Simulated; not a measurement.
# [CuH2]-: Born-Oppenheimer dynamics

What does [CuH2]- do in its first 30 fs at constant energy, with the temperature set to 500 K?

Method: revPBE/def2-SVP with D4 dispersion; program: unnamed code, Gaussian basis.

### Step 1. Structure used throughout

The structure was relaxed beforehand with r2SCAN-D4 in a triple-zeta def2 set.

3 atoms, charge -1, spin multiplicity 1.

Atoms are counted from 1 here; the program's logs count them from 0.

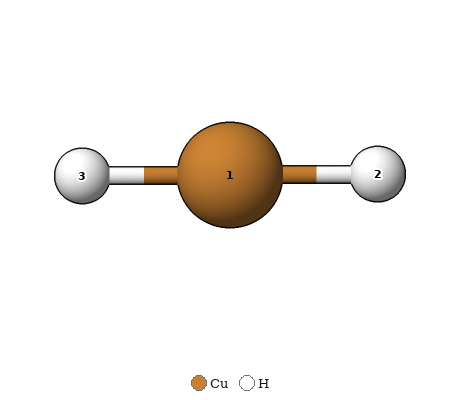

The geometry (copper orange, hydrogen white); atoms are numbered from 1 in the order of the file.

### Step 2. The run

Input file in.yaml:

```yaml
crystal:
  periodic: [false, false, false]
  atoms:
    - {symbol: Cu, position_ang: [0.000024, 0.000013, 0.000004]}
    - {symbol: H, position_ang: [-0.017519, -0.021663, 1.554207]}
    - {symbol: H, position_ang: [0.017495, 0.021650, -1.554211]}
basis:
  gaussian: {orbitals: def2-SVP}
total_charge: -1
hamiltonian: {xc: {name: revPBE}, dispersion: d4}
md: {timestep: 2 fs, n_steps: 15, ensemble: nve, temperature: 500, initial_velocities: maxwell_boltzmann, seed: 710}
scf: {omitted_lower_state_checks: [starts]}
```

Launch:

```
> dft run in.yaml --threads 4 --pin off --events-out ev --progress --plain --max-ram 3916MiB
```

The log of the run (excerpt; [...] marks lines left out):

```text
Functional definition: revPBE
  name "revPBE"
  cite "Zhang & Yang, Phys. Rev. Lett. 80, 890 (1998) doi:10.1103/PhysRevLett.80.890"
  cite "Perdew, Burke & Ernzerhof, Phys. Rev. Lett. 77, 3865 (1996) doi:10.1103/PhysRevLett.77.3865"
[...]
500 factors; their error is unknown
[...]
mean field -44663.64106500 eV, -1641.3585350355 hartree, gradient 2.5e-5 eV, S^2 0.000000; 0 other end points of the search recorded, 0 dependent functions left out
[...]
reference -44663.64111243 eV, -1641.3585367787 hartree; 16, 16 occupied and 25, 25 virtual orbitals, 500 factors
md step     0: t =     0.00 fs  T =   500.0 K  F+E_penalty+E_count = -44663.79755670 eV  E_kin = 0.064630 eV  conserved = -44663.73292670 eV  (26 SCF iters)
[...]
md step     4: t =     8.00 fs  T =   461.4 K  F+E_penalty+E_count = -44663.79262751 eV  E_kin = 0.059638 eV  conserved = -44663.73298914 eV  (28 SCF iters, 7 dispersion substeps)
[...]
md step     8: t =    16.00 fs  T =    63.1 K  F+E_penalty+E_count = -44663.73660832 eV  E_kin = 0.008160 eV  conserved = -44663.72844807 eV  (28 SCF iters, 7 dispersion substeps)
[...]
md step    12: t =    24.00 fs  T =   271.2 K  F+E_penalty+E_count = -44663.76488368 eV  E_kin = 0.035049 eV  conserved = -44663.72983444 eV  (28 SCF iters, 7 dispersion substeps)
[...]
md step    14: t =    28.00 fs  T =   252.7 K  F+E_penalty+E_count = -44663.76264358 eV  E_kin = 0.032670 eV  conserved = -44663.72997365 eV  (27 SCF iters, 7 dispersion substeps)
[...]
md step    15: t =    30.00 fs  T =   456.8 K  F+E_penalty+E_count = -44663.79184201 eV  E_kin = 0.059045 eV  conserved = -44663.73279717 eV  (11 SCF iters, 7 dispersion substeps)
Total energy: -44663.79188970 eV, -1641.3640777409 hartree
Atom 0 at    -0.001763    -0.000953    -0.000493 Å, force     0.200714     0.107167     0.232125 eV/Å
Atom 1 at     0.040564     0.009689     1.577902 Å, force    -0.105573    -0.057921     0.076455 eV/Å
Atom 2 at     0.072060     0.051217    -1.546550 Å, force    -0.095140    -0.049246    -0.308580 eV/Å
Dipole moment:    -0.037584    -0.020265    -0.018119 e Å
Checks for a lower state left out: starts
```

Wall time 8 s (4 threads of Arm Neoverse N1, shared host).

### Step 3. Frames and traces

Step by step, with energies from the first frame:

```csv
time (fs),T (K),potential (meV),conserved (meV),Cu1–H3 (Å)
0.0,500,0.0,0.00,1.554
2.0,228,38.7,3.58,1.509
4.0,77,60.6,5.93,1.494
6.0,257,34.0,2.52,1.515
8.0,461,4.9,-0.06,1.563
10.0,405,13.5,1.26,1.618
12.0,183,44.5,3.51,1.663
14.0,28,65.6,4.64,1.688
16.0,63,60.9,4.48,1.689
18.0,269,32.9,3.05,1.667
20.0,493,1.8,0.79,1.625
22.0,505,-0.6,0.06,1.572
24.0,271,32.7,3.09,1.524
26.0,109,56.3,5.70,1.500
28.0,253,34.9,2.95,1.510
30.0,457,5.7,0.13,1.549
```

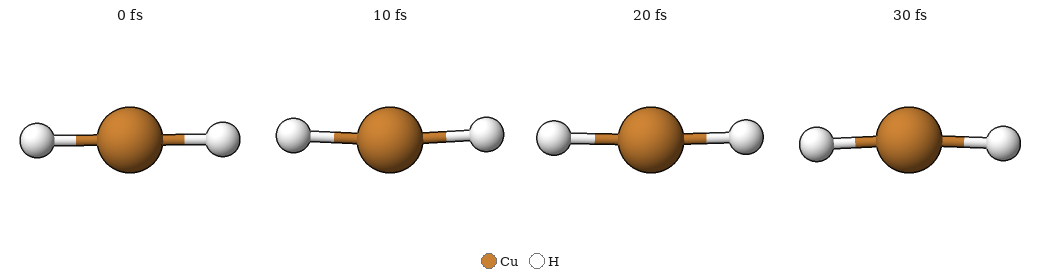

Four frames; sticks are those of the first frame.

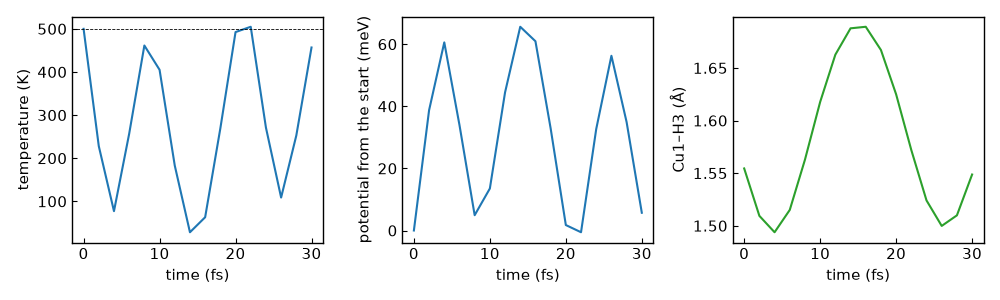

Temperature (the set value dashed), potential energy and the bond that swings most.

Positions (Å) and forces (eV/Å) at 30.0 fs:

```xyz
3

Cu   -0.002   -0.001    0.000    0.201    0.107    0.232
H     0.041    0.010    1.578   -0.106   -0.058    0.076
H     0.072    0.051   -1.547   -0.095   -0.049   -0.309
```

### Step 4. What came out

| quantity | value |
| --- | --- |
| length | 15 steps of 2.0 fs |
| temperature, first and last frame | 500, 457 K |
| temperature, second half | mean 302 K, from 63 to 505 K |
| swing of the potential | 66 meV |
| largest change of the conserved energy | 5.93 meV |
| range of Cu1–H3 | 1.494 to 1.689 Å |

**Reading.** The temperature starts at 500 K and ranges from 28 to 505 K; in so small a system it swings widely. The conserved energy moves by 5.93 meV, 9.0 % of the potential's swing: the step is long for the fastest motion. Cu1–H3 swings most, by 0.20 Å; no bond breaks. A run of 30 fs gives no averages.
